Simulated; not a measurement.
# Te2Mo (P-6m2): how far a G0W0 gap depends on its settings, part 2 of 2

unnamed code, plane waves. The steps go on from the part before.

### 5 Starting from HSE06

input.yaml

```yaml
crystal:
  lattice:
    - [3.5370942236, 0.0, 0.0]
    - [-1.7685471118, 3.0632134532, 0.0]
    - [0.0, 0.0, 7.8269100272]
  atoms:
    - { symbol: Te, position: [0.3333333333, 0.6666666667, 0.7705209884] }
    - { symbol: Te, position: [0.3333333333, 0.6666666667, 0.2294790116] }
    - { symbol: Mo, position: [0.0, 0.0, 0.0] }
kpoints:
  mp_grid: { grid: [6, 6, 2] }
hamiltonian:
  xc: hse06
scf:
  occupations: { method: fixed }
gw:
  n_empty_bands: 318
  ecut_chi: 140
  qp_bands: [v2, c2]
  qp_kpoints: band_edges
  screening: { model: contour_deformation }
```

Launch:

```
> dft run input.yaml --threads 2 --pin off --max-ram 3686MiB --backend cpu --events-out ev --progress --plain --runs-dir out
```

Output:

```text
Warning: RAYON_NUM_THREADS=2 ignored (pool sized by the plan → 2); use --threads N
Engine: dft, aarch64-unknown-linux-gnu
Pseudopotentials: kind: paw
Pseudopotential: Te, paw, valence charge 16, recommended cutoff 420 eV (normal), Te.paw
Pseudopotential: Mo, paw, valence charge 14, recommended cutoff 420 eV (normal), Mo.paw
Functional definition: HSE06
  parameter a = 0.25
  parameter omega = 0.11/bohr
  exchange = pbe_x - a*pbe_x_sr(omega) + a*exact_x_sr(omega)
  correlation = pbe_c
davidson cushion auto → on  (no smearing: the cushion is to keep the highest requested band from converging to the state above it; pin scf.eigensolver.cushion to override)
Crystal: 3 atoms, lattice volume = 84.804 Å³
Basis set: ecut = 420 eV, 1641 PW (Γ)
Bands: 28, of which v1, the nominal top of the filled ones, is band 23 counted from 1 (22 counted from 0)
Symmetry: 12 space group operations
Space group: P-6m2 (ITA 187), of the structure as read, at distance tolerance 4.4e-5 Å
k-points: 14 of 72 (time reversal used)
Non-local potential: Te, projectors of the file, l = 0: 2, l = 1: 2, l = 2: 2, l = 3: 2
Non-local potential: Mo, projectors of the file, l = 0: 3, l = 1: 2, l = 2: 2, l = 3: 1
PAW form: soft (Blöchl's): semilocal exchange-correlation on the pseudo side does not see the compensation charge
PAW frozen core: Te, regenerated for the run's functional, and the local potential with it (the file was generated under x = pbe(κ = 0.804, μ = 0.2195149727645171), c = pbe(β = 0.06672455060314922))
PAW frozen core: Mo, regenerated for the run's functional, and the local potential with it (the file was generated under x = pbe(κ = 0.804, μ = 0.2195149727645171), c = pbe(β = 0.06672455060314922))
PAW one-centre angular grid: Te, 590 points (default); XC on 64 Gauss nodes
PAW one-centre angular grid: Mo, 590 points (default); XC on 64 Gauss nodes
Initial density: superposition of atomic densities (neutral atoms: chi_scale 0, normalization atom), corrected by the library's trained network
Initial wavefunctions: pseudopotential atomic-orbital guess
Functional: x = pbe(κ = 0.804, μ = 0.2195149727645171), c = pbe(β = 0.06672455060314922), warm-up for x = pbe(κ = 0.804, μ = 0.2195149727645171) + 0.25 (exact − pbe) at short range (hse, ω = 0.20786987370883472 Å⁻¹), c = pbe(β = 0.06672455060314922); HSE06 as pw.x's `hse` composes it (authors' and Libxc's form: `xc: wpbeh`)
SCF iter   1: F=—  HF=-18916.694182 eV  |F-HF|=—  |Δ(HF+E_count)|=         —  Δρ=4.41e-3  dr2=7.28e-3  ethr=1.77e-3  ⟨swp⟩=7.4  Hψ=1633  notcnv=0
preconditioner: auto → none  [insulator: Δε(μ)=1.064 eV  Ē_g=7.383 eV  n_scr=24 (ndim 8)  ℏωp=17.1 eV  f_vac=0.130]
SCF iter   2: F=—  HF=-18916.698474 eV  |F-HF|=—  |Δ(HF+E_count)|=   4.29e-3  Δρ=2.21e-3  dr2=1.30e-3  ethr=1.58e-5  ⟨swp⟩=4.4  Hψ=1109  notcnv=0  defer=5
SCF iter   3: F=—  HF=-18916.700263 eV  |F-HF|=—  |Δ(HF+E_count)|=   1.79e-3  Δρ=7.29e-4  dr2=5.51e-4  ethr=2.82e-6  ⟨swp⟩=3.5  Hψ=1147  notcnv=0  defer=1
SCF iter   4: F=—  HF=-18916.700481 eV  |F-HF|=—  |Δ(HF+E_count)|=   2.18e-4  Δρ=6.66e-4  dr2=1.43e-3  ethr=1.20e-6  ⟨swp⟩=4.1  Hψ=1099  notcnv=0  defer=1  recentre
SCF iter   5: F=-18916.700292 eV  HF=-18916.700325 eV  |F-HF|=3.29e-5  |Δ(HF+E_count)|=   1.56e-4  Δρ=2.59e-4  dr2=7.40e-5  ethr=1.20e-6  ⟨swp⟩=3.1  Hψ=940  notcnv=0  defer=2
SCF 1 stopped early in 5 iterations: F = -18916.700292 eV  dr2 = 7.40e-5
Initial density: handed on by an earlier stage of this run
Initial wavefunctions: those handed on with the density
Functional: x = pbe(κ = 0.804, μ = 0.2195149727645171) + 0.25 (exact − pbe) at short range (hse, ω = 0.20786987370883472 Å⁻¹), c = pbe(β = 0.06672455060314922); HSE06 as pw.x's `hse` composes it (authors' and Libxc's form: `xc: wpbeh`)
Exchange kernel: α = 0.2500, screened, ω = 0.2079 Å⁻¹, Wigner–Seitz truncation, v(0) = 1041.3585 eV·Å³, q-mesh 6×6×2, nearest image of the exchange supercell L = 15.65 Å, pair-density grid 15×15×36, without the augmentation charges, whose exchange is taken in its separable form by FFT convolution over the k-point mesh (sized by the pseudopotential files, 24×24×54 at the most), smooth part of the exact exchange by density-matrix convolution
Frozen-core exchange: fock
SCF iter   1: F=—  HF=-18927.561700 eV  |F-HF|=—  |Δ(HF+E_count)|=         —  Δρ=9.95e-3  dr2=1.92e-1  ethr=1.61e-6  ⟨swp⟩=7.4  Hψ=1929  notcnv=0
preconditioner: auto → none  [insulator: Δε(μ)=1.451 eV  Ē_g=8.551 eV  n_scr=24 (ndim 8)  ℏωp=17.1 eV  f_vac=0.137]
SCF iter   2: F=—  HF=-18927.668734 eV  |F-HF|=—  |Δ(HF+E_count)|=   1.07e-1  Δρ=1.81e-2  dr2=1.07e0  ethr=1.61e-6  ⟨swp⟩=5.8  Hψ=1791  notcnv=0  recentre
SCF iter   3: F=—  HF=-18927.534614 eV  |F-HF|=—  |Δ(HF+E_count)|=   1.34e-1  Δρ=3.46e-3  dr2=1.64e-2  ethr=1.61e-6  ⟨swp⟩=5.5  Hψ=1757  notcnv=0
SCF iter   4: F=—  HF=-18927.539017 eV  |F-HF|=—  |Δ(HF+E_count)|=   4.40e-3  Δρ=1.69e-3  dr2=3.50e-3  ethr=1.61e-6  ⟨swp⟩=4.0  Hψ=1223  notcnv=0
SCF iter   5: F=—  HF=-18927.538394 eV  |F-HF|=—  |Δ(HF+E_count)|=   6.23e-4  Δρ=5.19e-4  dr2=2.58e-4  ethr=1.61e-6  ⟨swp⟩=3.0  Hψ=1071  notcnv=0
SCF iter   6: F=—  HF=-18927.538955 eV  |F-HF|=—  |Δ(HF+E_count)|=   5.61e-4  Δρ=5.46e-4  dr2=7.76e-4  ethr=2.32e-7  ⟨swp⟩=4.0  Hψ=1091  notcnv=0
iter 7 solved again at ethr=1.33e-9 eV; its pass at ethr=2.32e-7 eV (dr2=6.12e-7 eV) is discarded
SCF iter   7: F=-18927.538851 eV  HF=-18927.538851 eV  |F-HF|=3.67e-7  |Δ(HF+E_count)|=   1.03e-4  Δρ=3.41e-5  dr2=1.10e-6  ethr=1.33e-9  ⟨swp⟩=4.1  Hψ=2225  notcnv=0
SCF 2 stopped early in 7 iterations: F = -18927.538851 eV  dr2 = 1.10e-6
hybrid outer 1: dexx = +8.662e-3 eV, tail = 1.11e-4 eV
Exchange kernel: α = 0.2500, screened, ω = 0.2079 Å⁻¹, Wigner–Seitz truncation, v(0) = 1041.3585 eV·Å³, q-mesh 6×6×2, nearest image of the exchange supercell L = 15.65 Å, pair-density grid 15×15×36, without the augmentation charges, whose exchange is taken in its separable form by FFT convolution over the k-point mesh (sized by the pseudopotential files, 24×24×54 at the most), smooth part of the exact exchange by density-matrix convolution
Frozen-core exchange: fock
SCF iter   1: F=—  HF=-18927.538955 eV  |F-HF|=—  |Δ(HF+E_count)|=         —  Δρ=4.54e-5  dr2=2.78e-6  ethr=1.21e-6  ⟨swp⟩=2.4  Hψ=873  notcnv=0
preconditioner: auto → none  [insulator: Δε(μ)=1.479 eV  Ē_g=8.494 eV  n_scr=24 (ndim 8)  ℏωp=17.1 eV  f_vac=0.137]
iter 2 solved again at ethr=3.46e-10 eV; its pass at ethr=5.75e-9 eV (dr2=1.59e-7 eV) is discarded
SCF iter   2: F=—  HF=-18927.538955 eV  |F-HF|=—  |Δ(HF+E_count)|=   1.34e-7  Δρ=2.07e-5  dr2=2.39e-7  ethr=3.46e-10  ⟨swp⟩=2.0  Hψ=2132  notcnv=0
SCF iter   3: F=—  HF=-18927.538956 eV  |F-HF|=—  |Δ(HF+E_count)|=   4.46e-7  Δρ=9.18e-6  dr2=1.15e-7  ethr=3.46e-10  ⟨swp⟩=4.4  Hψ=1168  notcnv=0  defer=3
SCF iter   4: F=-18927.538956 eV  HF=-18927.538956 eV  |F-HF|=2.76e-10  |Δ(HF+E_count)|=   2.02e-8  Δρ=1.28e-6  dr2=2.41e-9  ethr=2.31e-10  ⟨swp⟩=2.5  Hψ=876  notcnv=0
SCF 3 converged in 4 iterations: F = -18927.538956 eV  dr2 = 2.41e-9
hybrid outer 2: dexx = +6.728e-7 eV, tail = 1.85e-8 eV, Δε = 1.27e-3 eV (about 3.77e-5 eV left of the loop's levels)
NSCF: frozen V_eff on 14 k-points
Exchange-term sweep: 0 of 14 (spin, k) points
Exchange-term sweep: 1 of 14 (spin, k) points
Exchange-term sweep: 2 of 14 (spin, k) points
Exchange-term sweep: 3 of 14 (spin, k) points
Exchange-term sweep: 4 of 14 (spin, k) points
Exchange-term sweep: 5 of 14 (spin, k) points
Exchange-term sweep: 6 of 14 (spin, k) points
Exchange-term sweep: 7 of 14 (spin, k) points
Exchange-term sweep: 8 of 14 (spin, k) points
Exchange-term sweep: 9 of 14 (spin, k) points
Exchange-term sweep: 10 of 14 (spin, k) points
Exchange-term sweep: 11 of 14 (spin, k) points
Exchange-term sweep: 12 of 14 (spin, k) points
Exchange-term sweep: 13 of 14 (spin, k) points
Exchange-term sweep: 14 of 14 (spin, k) points
G₀W₀ screening: q 1/14
G₀W₀ screening: q 2/14 (q-point 11)
G₀W₀ screening: q 3/14 (q-point 12)
G₀W₀ screening: q 4/14 (q-point 3)
G₀W₀ screening: q 5/14 (q-point 4)
G₀W₀ screening: q 6/14 (q-point 5)
G₀W₀ screening: q 7/14 (q-point 6)
G₀W₀ screening: q 8/14 (q-point 9)
G₀W₀ screening: q 9/14 (q-point 10)
G₀W₀ screening: q 10/14 (q-point 7)
G₀W₀ screening: q 11/14 (q-point 8)
G₀W₀ screening: q 12/14 (q-point 13)
G₀W₀ screening: q 13/14 (q-point 14)
G₀W₀ screening: q 14/14 (q-point 2)
G₀W₀ self-energy: k 1/13
G₀W₀ self-energy: k 2/13
G₀W₀ self-energy: k 3/13
G₀W₀ self-energy: k 4/13
G₀W₀ self-energy: k 5/13
G₀W₀ self-energy: k 6/13
G₀W₀ self-energy: k 7/13
G₀W₀ self-energy: k 8/13
G₀W₀ self-energy: k 9/13
G₀W₀ self-energy: k 10/13
G₀W₀ self-energy: k 11/13
G₀W₀ self-energy: k 12/13
G₀W₀ self-energy: k 13/13
hybrid SCF converged: 2 outer / 11 inner (+5 warm-up), last move |dexx| = 6.73e-7 eV, tail = 1.85e-8 eV
Stability not checked: this state was not tested for a lower state beside it, because the functional holds exact exchange (a hybrid, or Hartree-Fock), whose exchange loop this test does not read (fock_operator; see scf.lower_state_search)
Free energy (F): -18927.538956 eV
Frozen-core exchange: fock
Harris-Foulkes:  -18927.538956 eV  (|F-HF|=2.76e-10)
Internal energy: -18927.538956 eV  (E = F + TS)
E sigma→0 (E₀):  -18927.538956 eV
Fermi energy:    10.042283 eV
--- Per-component energies (eV) ---
  E_band       = -760.021042
  E_kinetic    = 801.978159
  E_local      = -4905.750556  (includes V_loc(G=0)·N_el)
  E_nonlocal   = -480.982770
  E_hartree    = 2630.842278
  E_xc         = -347.730877
  E_vxc        = -350.020734  (∫ρ·V_xc dr)
  E_exx        = -132.296526  (= α·E_x^exact, valence–valence)
  E_paw        = -12489.733068  (= ΣΔE_a)
  E_vpaw       = -822.337459  (= ΣTr[D̂ρ^β])
  E_aug_tail   = -0.000314  (compensation charges beyond the density's cutoff)
  E_ewald      = -4003.064618
  E_core_change = -0.800663  (= ΣΔE_core)
  E_smearing   = -0.000000  (= −TS)
  E_closure    = -0.000000  (closes the sum)
  Σ components = -18927.538956   (vs F -18927.538956, Δ=0.00e0)
--- Band table (eV; the first three rows and the last of 14) ---
  k-point 0: bands = ["-54.6953", "-29.0268", "-29.0268", "-29.0128", "-29.0128", "-28.9466", "-28.9466", "-28.9321", "-28.9321", "-28.9183", "-28.9068", "-27.4490", "-27.2775", "-27.2775", "-3.9827", "-2.7779", "4.0947", "8.0081", "8.0081", "8.7611", "8.9778", "8.9778", "9.1693", "13.7484", "13.7484"]
  k-point 1: bands = ["-54.6953", "-29.0268", "-29.0268", "-29.0128", "-29.0128", "-28.9465", "-28.9465", "-28.9322", "-28.9322", "-28.9174", "-28.9076", "-27.4489", "-27.2776", "-27.2776", "-3.9041", "-2.9127", "4.6311", "7.3396", "8.0145", "8.0145", "8.9688", "8.9688", "9.8279", "13.6666", "13.6666"]
  k-point 2: bands = ["-54.6923", "-29.0237", "-29.0205", "-29.0184", "-29.0072", "-28.9494", "-28.9479", "-28.9408", "-28.9327", "-28.9158", "-28.9037", "-27.4274", "-27.3234", "-27.2864", "-3.5642", "-2.4959", "4.5386", "7.1396", "7.5820", "8.3618", "8.4766", "9.1528", "9.4465", "12.3552", "12.9602"]
  k-point 13: bands = ["-54.6819", "-29.0354", "-29.0070", "-29.0003", "-28.9992", "-28.9722", "-28.9557", "-28.9391", "-28.9384", "-28.9106", "-28.8942", "-27.4206", "-27.3782", "-27.3536", "-1.3274", "-1.1593", "4.8707", "5.0797", "5.7819", "6.5995", "6.8656", "7.6360", "10.0423", "11.5408", "12.2033"]
  guard bands above this table: 3 of the run's 28 bands. The solve was not asked for them (output.publish_guard_bands: true or output.eigenvalues: true publishes all)
--- G₀W₀: contour deformation, 7 samples at zero and on the imaginary axis and 1 off it, 72 q-points, 318 empty bands' worth ---
  eigenvalues of the whole cell's RPA ε∞ on this k-mesh (on a slab, of 1 + 4πα/V) = 4.6728, 13.3567, 13.3567; static W/v taken at q = 0 is 0.104879
  gw.qp_kpoints: band_edges: 13 of 14 stored k-points solved, in 1 pass; an edge of the gap read off the rows below is read off those points alone
    valence top: of the k-points left out ik 0 came nearest to being solved in a further pass, in band 23 (counted from 1, as in the quasiparticle table): it holds the edge there only if its correction is more favourable than any solved in that band by at least 0.816 eV; those differ by 0.320 eV
    conduction bottom: of the k-points left out ik 0 came nearest to being solved in a further pass, in band 24 (counted from 1, as in the quasiparticle table): it holds the edge there only if its correction is more favourable than any solved in that band by at least 2.104 eV; those differ by 0.218 eV
    ik  band        ε_KS         Σx   Σc(E_QP)       V_xc       Z   E_QP_lin       E_QP  E_QP is
     1    22      8.9688   -19.5750     0.8340   -18.8956  0.7489     9.1230     9.1234  root
     1    23      9.8279   -18.5449     0.4879   -18.1330  0.7412     9.9039     9.9040  root
     1    24     13.6666   -12.3472    -4.0380   -16.3269  0.7519    13.6084    13.6083  root
     1    25     13.6666   -12.3472    -4.0380   -16.3269  0.7519    13.6084    13.6083  root
     2    22      9.1528   -17.9082     0.7976   -17.2210  0.7344     9.2629     9.2632  root
     2    23      9.4465   -16.4119     1.0939   -15.1417  0.7784     9.2697     9.2702  root
     2    24     12.3552   -11.9926    -3.8886   -15.8305  0.7546    12.3045    12.3044  root
     2    25     12.9602   -13.2718    -4.0658   -17.3848  0.7577    13.0075    13.0074  root
     3    22      8.7259   -16.6330     1.1858   -15.3493  0.7662     8.6279     8.6281  root
     3    23      9.5779   -18.5930     0.6090   -18.0836  0.7402     9.6773     9.6776  root
     3    24     12.6495   -12.8898    -3.9446   -16.8755  0.7636    12.6906    12.6906  root
     3    25     12.7815   -12.9299    -4.1154   -17.0107  0.7355    12.7469    12.7469  root
     4    22      8.7911   -17.5726     0.9434   -16.7622  0.7297     8.9236     8.9241  root
     4    23      9.1402   -17.9548     1.0103   -16.9696  0.7524     9.1653     9.1653  root
     4    24     11.7788   -12.8647    -3.9286   -16.8335  0.7440    11.8191    11.8190  root
     4    25     12.2190   -14.1052    -3.9097   -18.0740  0.7391    12.2782    12.2781  root
     5    22      8.9860   -17.7753     0.8675   -17.0219  0.7355     9.0999     9.1002  root
     5    23      9.1721   -18.0439     0.9969   -17.0778  0.7522     9.2028     9.2029  root
     5    24     12.2376   -14.0087    -4.1951   -18.2593  0.7289    12.2932    12.2931  root
     5    25     12.2763   -14.1618    -3.9173   -18.1350  0.7386    12.3323    12.3322  root
     6    22      8.9646   -16.5370     0.9029   -15.6611  0.7462     8.9915     8.9916  root
     6    23      9.5503   -16.8167     0.8999   -15.8059  0.7727     9.4392     9.4395  root
     6    24     11.9009   -15.6038    -4.0831   -19.8466  0.7254    12.0611    12.0606  root
     6    25     12.2099   -13.9267    -4.3387   -18.3148  0.7234    12.2594    12.2593  root
     7    22      9.2705   -16.6981     0.8055   -15.8895  0.7548     9.2674     9.2674  root
     7    23      9.6109   -16.9511     0.8858   -15.9611  0.7727     9.5065     9.5067  root
     7    24     11.9173   -15.5822    -4.0781   -19.8162  0.7256    12.0737    12.0732  root
     7    25     12.4072   -14.9791    -4.5474   -19.5882  0.7110    12.4689    12.4688  root
     8    22      9.2266   -18.7818     0.8375   -18.0936  0.7325     9.3754     9.3758  root
     8    23      9.3398   -16.9088     1.1616   -15.6024  0.7747     9.1946     9.1950  root
     8    24     11.5659   -12.2025    -3.6224   -15.8453  0.7577    11.5864    11.5864  root
     8    25     12.3015   -13.7154    -4.1257   -17.8732  0.7347    12.3337    12.3337  root
     9    22      8.6937   -16.3059     1.3394   -14.8204  0.7685     8.5472     8.5476  root
     9    23      9.3593   -19.0029     0.7815   -18.3656  0.7349     9.5031     9.5035  root
     9    24     12.0115   -13.1610    -3.8210   -17.0293  0.7477    12.0588    12.0587  root
     9    25     12.3502   -12.9940    -3.9570   -17.0236  0.7629    12.4229    12.4228  root
    10    22      8.5709   -17.8616     1.4199   -16.3989  0.7548     8.5280     8.5281  root
    10    23      9.5962   -17.7800     0.5274   -17.3139  0.7434     9.6574     9.6575  root
    10    24     11.7904   -13.7787    -3.8668   -17.7212  0.7388    11.8663    11.8661  root
    10    25     12.2761   -15.0002    -4.4146   -19.5025  0.7189    12.3640    12.3638  root
    11    22      7.9572   -16.9298     1.6749   -15.1825  0.7465     7.8846     7.8847  root
    11    23      9.6883   -18.0735     0.5036   -17.6406  0.7433     9.7589     9.7590  root
    11    24     12.0551   -15.0712    -4.1022   -19.2762  0.7251    12.1581    12.1579  root
    11    25     12.4517   -14.5329    -4.3869   -18.9756  0.7208    12.5076    12.5074  root
    12    22      8.2652   -18.6968     1.5524   -17.1724  0.7423     8.2931     8.2931  root
    12    23      9.9680   -17.9855     0.1760   -17.8864  0.7396    10.0448    10.0449  root
    12    24     11.5217   -15.0650    -3.8512   -19.0618  0.7317    11.6676    11.6673  root
    12    25     12.6292   -12.9930    -4.0786   -17.1615  0.7530    12.7192    12.7190  root
    13    22      7.6360   -17.8595     1.8651   -16.0008  0.7281     7.6425     7.6425  root
    13    23     10.0423   -18.2985     0.1575   -18.2282  0.7389    10.1294    10.1295  root
    13    24     11.5408   -15.0678    -3.8525   -19.0623  0.7320    11.6831    11.6827  root
    13    25     12.2033   -11.9479    -3.8377   -15.8430  0.7638    12.2609    12.2608  root
```

Run time: 11 min. Hardware: 2 threads of Arm Neoverse V2, shared host; peak memory 1.6 GiB.

With 318 empty bands and 140 eV for the screening, the 6×6×2 mesh shows 1.48 eV for HSE06 and 1.46 eV for the quasiparticles (-0.02 eV). The renormalisation factors Z of the two edge bands lie between 0.73 and 0.78.

### 6 Starting from LDA

Changes to input.yaml since step 5:

```diff
@@ -12,3 +12,3 @@
 hamiltonian:
-  xc: hse06
+  xc: lda
 scf:
```

Launch:

```
> dft run input.yaml --threads 2 --pin off --max-ram 3686MiB --backend cpu --events-out ev --progress --plain --runs-dir out
```

Output:

```text
Warning: RAYON_NUM_THREADS=2 ignored (pool sized by the plan → 2); use --threads N
Engine: dft, aarch64-unknown-linux-gnu
Pseudopotentials: kind: paw
Pseudopotential: Te, paw, valence charge 16, recommended cutoff 420 eV (normal), Te.paw
Pseudopotential: Mo, paw, valence charge 14, recommended cutoff 420 eV (normal), Mo.paw
Functional definition: SPW92
  exchange = slater_x
  correlation = pw_c
Crystal: 3 atoms, lattice volume = 84.804 Å³
Basis set: ecut = 420 eV, 1641 PW (Γ)
Bands: 28, of which v1, the nominal top of the filled ones, is band 23 counted from 1 (22 counted from 0)
Symmetry: 12 space group operations
Space group: P-6m2 (ITA 187), of the structure as read, at distance tolerance 4.4e-5 Å
k-points: 14 of 72 (time reversal used)
Non-local potential: Te, projectors of the file, l = 0: 2, l = 1: 2, l = 2: 2, l = 3: 2
Non-local potential: Mo, projectors of the file, l = 0: 3, l = 1: 2, l = 2: 2, l = 3: 1
PAW form: soft (Blöchl's): semilocal exchange-correlation on the pseudo side does not see the compensation charge
PAW frozen core: Te, regenerated for the run's functional, and the local potential with it (the file was generated under x = pbe(κ = 0.804, μ = 0.2195149727645171), c = pbe(β = 0.06672455060314922))
PAW frozen core: Mo, regenerated for the run's functional, and the local potential with it (the file was generated under x = pbe(κ = 0.804, μ = 0.2195149727645171), c = pbe(β = 0.06672455060314922))
PAW one-centre angular grid: Te, 590 points (default); XC on 64 Gauss nodes
PAW one-centre angular grid: Mo, 590 points (default); XC on 64 Gauss nodes
Initial density: superposition of atomic densities (neutral atoms: chi_scale 0, normalization atom), corrected by the library's trained network
Initial wavefunctions: pseudopotential atomic-orbital guess
Functional: x = slater, c = lda
SCF iter   1: F=—  HF=-18497.977616 eV  |F-HF|=—  |Δ(HF+E_count)|=         —  Δρ=6.93e-3  dr2=2.25e-2  ethr=1.77e-3  ⟨swp⟩=5.1  Hψ=1418  notcnv=0  defer=41
preconditioner: auto → Resta (q_TF=auto, 2.464 Å⁻¹)  ε∞=6.4  [insulator: Δε(μ)=1.063 eV  Ē_g=7.369 eV  n_scr=24 (ndim 8)  ℏωp=17.1 eV  f_vac=0.130  ε∞_Penn≈6.4]
SCF iter   2: F=—  HF=-18497.975495 eV  |F-HF|=—  |Δ(HF+E_count)|=   2.12e-3  Δρ=3.69e-3  dr2=9.59e-3  ethr=4.89e-5  ⟨swp⟩=2.4  Hψ=643  notcnv=0  defer=42
SCF iter   3: F=—  HF=-18497.974713 eV  |F-HF|=—  |Δ(HF+E_count)|=   7.82e-4  Δρ=1.95e-3  dr2=2.86e-3  ethr=2.08e-5  ⟨swp⟩=2.0  Hψ=465  notcnv=0  defer=42
SCF iter   4: F=—  HF=-18497.974308 eV  |F-HF|=—  |Δ(HF+E_count)|=   4.05e-4  Δρ=2.20e-4  dr2=9.96e-5  ethr=6.23e-6  ⟨swp⟩=2.0  Hψ=514  notcnv=0  defer=42
SCF iter   5: F=—  HF=-18497.974291 eV  |F-HF|=—  |Δ(HF+E_count)|=   1.69e-5  Δρ=8.54e-5  dr2=1.20e-5  ethr=2.17e-7  ⟨swp⟩=2.0  Hψ=470  notcnv=0  defer=19
SCF iter   6: F=—  HF=-18497.974290 eV  |F-HF|=—  |Δ(HF+E_count)|=   1.11e-6  Δρ=2.09e-5  dr2=8.23e-7  ethr=2.60e-8  ⟨swp⟩=2.0  Hψ=460  notcnv=0  defer=20
SCF iter   7: F=-18497.974290 eV  HF=-18497.974290 eV  |F-HF|=2.12e-8  |Δ(HF+E_count)|=   2.76e-7  Δρ=5.44e-6  dr2=3.35e-8  ethr=2.17e-10  ⟨swp⟩=8.1  Hψ=1488  notcnv=0
SCF 1 converged in 7 iterations: F = -18497.974290 eV  dr2 = 3.35e-8
NSCF: frozen V_eff on 14 k-points
G₀W₀ screening: q 1/14
G₀W₀ screening: q 2/14 (q-point 11)
G₀W₀ screening: q 3/14 (q-point 12)
```

It took 3 min on 2 threads of Arm Neoverse V2, shared host.

The run was cut off at its time limit, and its values are not used.

### 7 Results

The summary covers parts 1 to 2.

| start | potentials | frequencies | empty bands | cutoff (eV) | mesh | Kohn-Sham gap (eV) | G0W0 gap (eV) |
| --- | --- | --- | --- | --- | --- | --- | --- |
| r2SCAN | PAW | full | 137 | 80 | 6×6×2 | 1.14 | 1.33 |
| r2SCAN | PAW | full | 318 | 140 | 6×6×2 | 1.14 | 1.35 |
| HSE06 | PAW | full | 318 | 140 | 6×6×2 | 1.48 | 1.46 |

Gaps are those on each run's own mesh. Runs that failed or were set aside have no row.

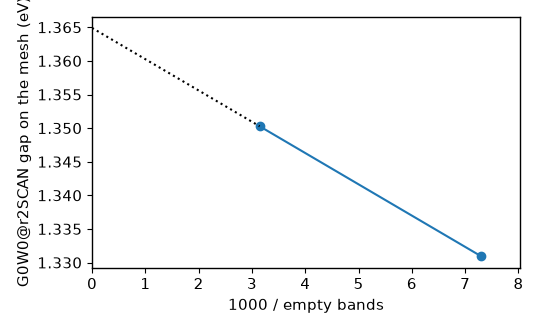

The gap against the inverse number of bands (the cutoff rises with it); dotted: a straight line through the last two points.

**Reading.** With bands and cutoff raised together, from 137 bands at 80 eV to 318 at 140 eV, the gap moves by +0.02 eV; the steps shown don't fix a limit. The starting point matters: against r2SCAN, HSE06 gives +0.11 eV. Spin-orbit coupling is left out.
